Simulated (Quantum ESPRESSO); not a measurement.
# AlCl₃: near-edge structure at the Cl K edge

AlCl₃ in the monoclinic space group C2/m, with a = 5.914 Å, b = 10.234 Å, c = 6.148 Å and β = 108.3°. Nearest to the absorbing atom are two Al at 2.31 Å. Quantum ESPRESSO's XSpectra gave the spectrum, with LDA and dipole transitions into the empty bands. One of the 8 atoms of the repeated cell carries a full core hole. The lines are broadened by a Lorentzian of 0.4 eV half width that widens to 1.75 eV at 25 eV.

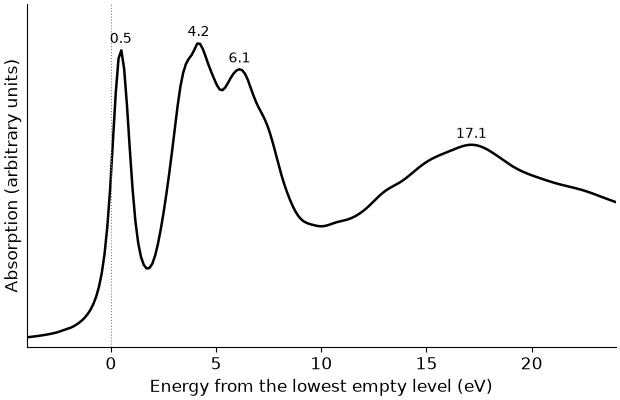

The curve maps the empty p states around the Cl atom, as the electron comes from a 1s level. The highest maxima, equal to within 3 %, lie 0.5 and 4.2 eV above the lowest empty level; further maxima stand at 6.1 eV and 17.1 eV (91 % and 66 % of its height). Half of the greatest height is reached at −0.1 eV. The cell is small for a core hole: its images are 5.9 Å away. The crystal has two inequivalent Cl sites; this is the curve of one of them, while a measurement adds them all.

Values given without a source come from calculations.

Run times and hardware (LDA, AlCl3, 8 atoms, cutoff 51 Ry), all on 4 MPI ranks of Intel Xeon 6975P-C (Granite Rapids), shared host:

| program | run | k-mesh | core hole | wall time |
| --- | --- | --- | --- | --- |
| Quantum ESPRESSO's pw.x | SCF | 6×6×5 | – | 53 s |
| Quantum ESPRESSO's pw.x | SCF | 4×4×3 | FCH | 12 s |
| Quantum ESPRESSO's xspectra.x | absorption spectrum | 5×5×4 | FCH | 1.8 min |

Each time is that of one step. Some steps read the files of earlier runs, which need not all be listed here.

[This study's Quantum ESPRESSO runs used version 7.5.]
